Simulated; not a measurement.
# C on a Al(111) slab cut from the Fm-3m phase: an adsorbate along a line and in height, part 2 of 2

Aim: map the energy of C on a Al(111) slab cut from the Fm-3m phase (3 atoms of substrate and one adsorbate in a 1 × 1 cell) over two coordinates, and find its wells, ridges and stiffness.

DFT PBE, scalar-relativistic, plane waves, PAW.

## (10) The run at (0.55 Å, 2.53 Å)

Contents of input.yaml:

```yaml
crystal:
  lattice:
    - [2.8567582918, 0.0, 0.0]
    - [-1.4283791459, 2.4740252532, 0.0]
    - [0.0, 0.0, 21.601378209]
  atoms:
    - { symbol: Al, position: [0.6666666667, 0.3333333333, 0.18517337] }
    - { symbol: Al, position: [0.3333333333, 0.6666666667, 0.2916813796] }
    - { symbol: Al, position: [0.0, 0.0, 0.3981865474] }
    - { symbol: C, position: [0.1111111111, -0.1111111111, 0.515308704], spin: 2.0 }
basis:
  ecutwfc: 420
kpoints:
  mp_grid: { grid: [9, 9, 1] }
hamiltonian:
  xc: pbe
  pseudopotentials: { kind: paw, paw: { folder: soft_1 } }
scf:
  occupations: { method: gaussian, width: 0.1 }
output:
  forces: true
  eigenvalues: true
  populations: true
  write_density: true
  write_potential: true
  elf: true
  volumetric_format: npy
magnetization:
  spin_polarized: true
efield:
  axis: 3
  dipole_correction: true
  ramp_width: 0.04
```

Started as:

```console
dft run input.yaml --threads 1 --pin off --max-ram 3072MiB --backend cpu --events-out ev --progress --plain --runs-dir out
```

Output, shortened:

```text
[...]
WARN: The output density's exchange-correlation potential varies sharply where the density is thin. Do not read a vacuum level from v_tot or v_xc, or from such a field of the output density. On a cell that repeats whose density bears no net charge and no dipole along the vacuum's axis use [...]
SCF converged after 25 iterations
Magnetization: 0.3613 μB (6.6806 up, 6.3194 down)
Absolute magnetization: 0.4078 μB (∫|ρ↑−ρ↓|, with the PAW one-centre terms)
Spin contamination: 0.0303 ħ² per cell (⟨S²⟩ above its minimum at these occupations)
Per-site moments (μB) at R_I (Å): [(-0.004980058829503709, 1.167722407848567), (0.0076265393985465845, 1.1677018278631628), (0.0002778846513119269, 1.0679816815037904), (0.28127977004340204, 1.0679816815037904)]
Free energy (F): -1857.011203 eV
[...]
E sigma→0 (E₀):  -1857.004321 eV
Entropy (-TS):   -0.013764 eV (-3.441 meV/atom)
Fermi energy:    -0.336690 eV
Dipole field:    D = -0.112765 V/Å  (p = -0.095142 e·Å, saw-weighted, corrected)
Work function:   Φ+ = 6.5570 eV   Φ− = 4.1211 eV
Levels:          The Fermi level and band energies are counted from a zero that moves with the ramp; work functions are not
[...]
--- Forces (eV/Å), atoms counted from 1 ---
  atom   1  Al     0.00294648    -0.00170115    -0.17939343
  atom   2  Al     0.06766360    -0.03906560     0.09851913
  atom   3  Al     0.07445694    -0.04298773     1.55396508
  atom   4  C     -0.14506770     0.08375487    -1.47309078
[...]
--- Band table (eV; the first three rows and the last of 50) ---
  k-point 0 ↑: bands = ["-11.0786", "-10.5728", "-8.9882", "-6.2750", "-3.4379", "-1.0665", "1.6727", "2.7198", "2.7500", "3.6730", "5.1053", "6.1432"]
[...]
--- Löwdin populations: 4 sites ---
  site symbol       q [e]    m [muB]
     0     Al      2.9475    -0.0045
     1     Al      2.9590     0.0165
     2     Al      2.8361    -0.0067
     3      C      4.1033     0.3555
  spilling = 0.011852 (of n_electrons = 13.000000)
```

Run time: 29 s. Hardware: 1 thread of Arm Neoverse V2, shared host; peak memory 0.38 GiB.

From the log: work function 6.56 eV (top face), 4.12 eV (bottom face); dipole along +c -0.095 e·Å per cell.

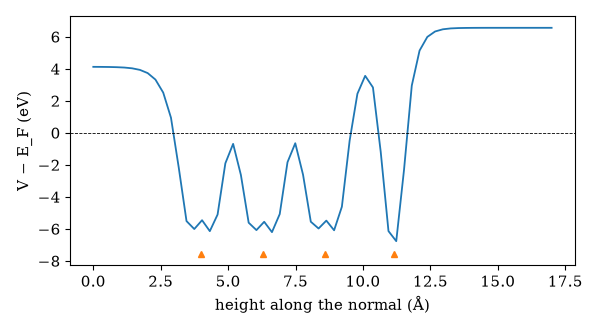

Plane-averaged electrostatic potential energy of an electron across the slab, counted from the Fermi level; triangles mark the atomic planes. The flat parts are the vacuum levels.

By site:

| atom | moment in the atom's sphere (μB) | Löwdin electrons |
| --- | --- | --- |
| Al1 | 0.00 | 2.95 |
| Al2 | 0.01 | 2.96 |
| Al3 | 0.00 | 2.84 |
| C4 | 0.28 | 4.10 |

The Löwdin counts miss 0.15 of the 13 electrons, which the atomic orbitals do not span, so they are no charges.

The maps below are laid out on this run's own conventional cell (a, b, c = 4.948, 2.857, 21.601 Å).

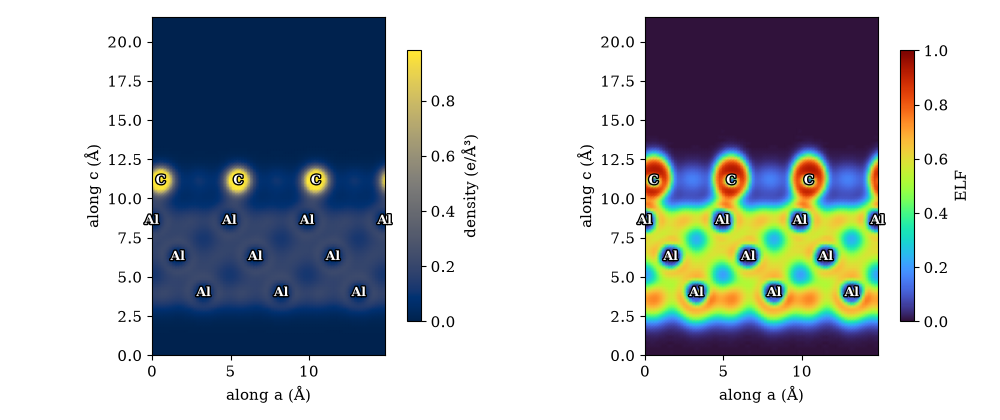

Density (left) and ELF (right) in a lattice plane of the grid's cell (edges 4.95 and 21.60 Å, at 0.000 of the third edge), which holds Al and C. Only atoms in the plane are labelled; the density scale stops at 0.98 e/Å³. Both are smooth fields of the valence electrons: close to the nuclei they are not physical.

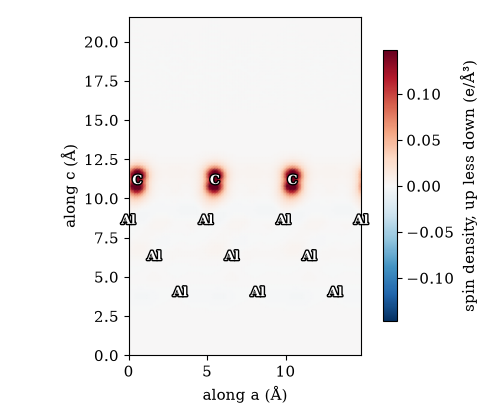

Spin density in a lattice plane of the grid's cell (edges 4.95 and 21.60 Å, at 0.000 of the third edge), which holds Al and C.

The highest ELF values outside the cores: 0.93 beside C, off the lines to its neighbours, 0.7 Å from C; 0.90 in the shell around C, 0.7 Å from C; 0.78 beside Al, off the lines to its neighbours, 1.1 Å from Al.

## (11) Point (3.85 Å, 2.53 Å)

input.yaml, as its differences from that of step 10:

```diff
@@ -9,3 +9,3 @@
     - { symbol: Al, position: [0.0, 0.0, 0.3981865474] }
-    - { symbol: C, position: [0.1111111111, -0.1111111111, 0.515308704], spin: 2.0 }
+    - { symbol: C, position: [0.7777777778, -0.7777777778, 0.515308704], spin: 2.0 }
 basis:
@@ -23,6 +23,2 @@
   populations: true
-  write_density: true
-  write_potential: true
-  elf: true
-  volumetric_format: npy
 magnetization:
```

Started as:

```console
dft run input.yaml --threads 1 --pin off --max-ram 3072MiB --backend cpu --events-out ev --progress --plain --runs-dir out
```

Output, shortened:

```text
Warning: RAYON_NUM_THREADS=1 ignored (pool sized by the plan → 1); use --threads N
[...]
[... 4 set-up lines as earlier in the session ...]
[...]
Crystal: 4 atoms, lattice volume = 152.672 Å³
Basis set: ecut = 420 eV, 2989 PW (Γ), exchange–correlation on 40×40×300 points (8 copies of the dense FFT grid, shifted against one another)
Bands: 12, of which v1, the nominal top of the filled ones, is band 7 counted from 1 (6 counted from 0)
[... 1 set-up line as earlier in the session ...]
k-points: 25 of 81 (time reversal used)
[...]
Starting moments: Σ|m| = 2 μB on 1 of 4 sites
[...]
Entropy (-TS):   -0.011385 eV (-2.846 meV/atom)
Fermi energy:    -0.259537 eV
Dipole field:    D = -0.101036 V/Å  (p = -0.085246 e·Å, saw-weighted, corrected)
Work function:   Φ+ = 6.3427 eV   Φ− = 4.1602 eV
Levels:          The Fermi level and band energies are counted from a zero that moves with the ramp; work functions are not
[...]
--- Forces (eV/Å), atoms counted from 1 ---
  atom   1  Al    -0.02229207     0.01287033    -0.17185401
  atom   2  Al     0.02452122    -0.01415733     0.07142364
  atom   3  Al    -0.08856850     0.05113505     1.53650163
  atom   4  C      0.08633932    -0.04984803    -1.43607136
[...]
--- Band table (eV; the first three rows and the last of 50) ---
  k-point 0 ↑: bands = ["-11.0724", "-10.5840", "-8.9418", "-6.2317", "-3.4097", "-1.0441", "1.6984", "2.6117", "2.6418", "3.7491", "5.1168", "6.0339"]
[...]
--- Löwdin populations: 4 sites ---
  site symbol       q [e]    m [muB]
     0     Al      2.9478    -0.0068
     1     Al      2.9657     0.0039
     2     Al      2.8270    -0.0212
     3      C      4.1070     0.4458
  spilling = 0.011725 (of n_electrons = 13.000000)
```

Run time: 21 s. Hardware: 1 thread of Arm Neoverse V2, shared host; peak memory 0.37 GiB.

This gives work function 6.34 eV (top face), 4.16 eV (bottom face); dipole along +c -0.085 e·Å per cell.

## (12) All points together

60 points were computed, and 12 have no value (skipped by design, atoms too close, or no result). Energies in eV, from the lowest computed point:

```tsv
height of C4 above the plane of Al3 (Å) ↓, position of C4 along the long diagonal of the hexagonal surface cell, from above Al3 (Å) →	0.00	0.55	1.10	1.65	2.20	2.75	3.30	3.85	4.40
3.73	3.18	3.18	3.19	3.20	3.20	3.19	3.19	3.19	3.18
3.03	2.81	2.84	2.89	2.92	2.90	2.89	2.89	2.88	2.84
2.53	2.23	2.28	2.38	2.44	2.40	2.36	2.36	2.34	2.27
2.13	1.66	1.64	1.69	1.74	1.69	1.63	1.63	1.62	1.63
1.76	2.02	1.57	1.04	0.93	0.93	0.88	0.83	0.98	1.56
1.38	7.39	4.54	1.07	0.27	0.46	0.45	0.23	1.06	4.53
1.01	–	–	–	0.00	0.80	0.83	0.06	–	–
0.63	–	–	–	0.36	–	–	0.57	–	–
```

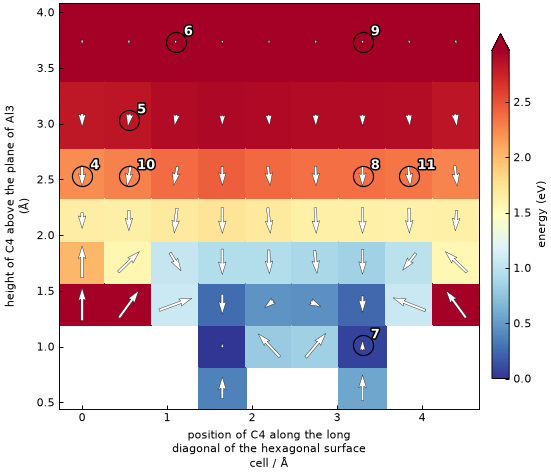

The map; numbers mark the steps of this session that print a point's run. Drawn: one coloured cell a grid point, arrows along the force (downhill), longer where it is stronger, one colour for all values above the top of the scale, blanks where no value was computed.

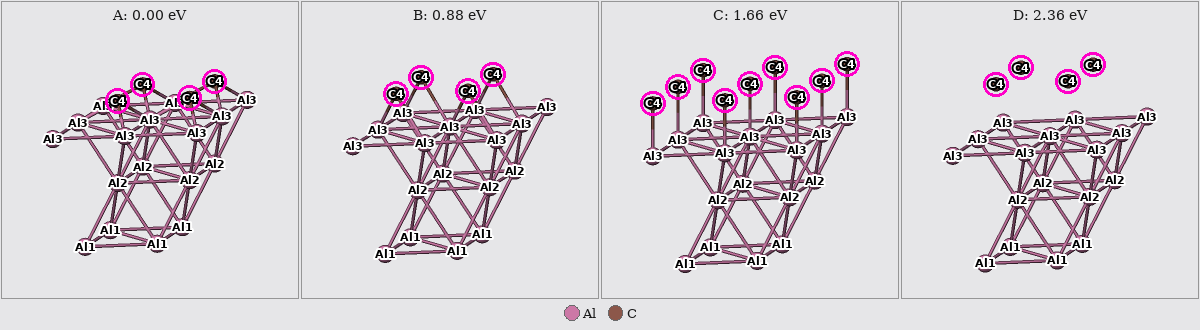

Structures on the grid, at one scale: A at (1.65 Å, 1.01 Å); B at (2.75 Å, 1.76 Å); C at (0.00 Å, 2.13 Å); D at (2.75 Å, 2.53 Å). Rings mark the moved atoms.

Geometry at the lowest point:

```xyz
4
Lattice="2.857 0.000 0.000 -1.428 2.474 0.000 0.000 0.000 21.601" Properties=species:S:1:pos:R:3 pbc="T T T"
Al    1.428    0.825    4.000
Al    0.000    1.649    6.301
Al    0.000    0.000    8.601
C     1.428   -0.825    9.611
```

The magnetic moment (μB per cell) at each point:

```tsv
height of C4 above the plane of Al3 (Å) ↓, position of C4 along the long diagonal of the hexagonal surface cell, from above Al3 (Å) →	0.00	0.55	1.10	1.65	2.20	2.75	3.30	3.85	4.40
3.73	0.65	0.64	0.69	0.77	0.74	0.63	0.59	0.62	0.63
3.03	0.68	0.68	0.71	0.75	0.76	0.68	0.65	0.68	0.67
2.53	0.27	0.36	0.59	0.72	0.58	0.46	0.41	0.42	0.40
2.13	0.00	0.00	0.00	0.00	0.00	0.00	0.00	0.00	0.00
1.76	0.48	0.26	0.00	0.00	0.00	0.00	0.00	0.00	0.22
1.38	1.08	0.69	0.32	0.34	0.00	0.00	0.26	0.37	0.69
1.01	–	–	–	0.00	0.00	0.14	0.00	–	–
0.63	–	–	–	0.00	–	–	0.00	–	–
```

## (13) Results

What follows sums up all 2 parts.

| quantity | value |
| --- | --- |
| lowest point | (1.65 Å, 1.01 Å) [nearest 3 Al at 1.93 Å] |
| highest computed point (blank points may lie higher) | (0.00 Å, 1.38 Å), 7.39 eV above the lowest |
| magnetic moment (μB per cell) | 0.00 at (0.00 Å, 2.13 Å) to 1.08 at (0.00 Å, 1.38 Å); 0.00 at the lowest point |
| time for all points | 21 min on 1 thread, shared host |

The lowest computed point is at (1.65 Å, 1.01 Å) [nearest 3 Al at 1.93 Å]. The highest computed point, (0.00 Å, 1.38 Å) [nearest 1 Al at 1.38 Å], lies 7.39 eV above the lowest. The host is rigid and the atom is kept to this plane, so wells and barriers of the map are not those of diffusion.
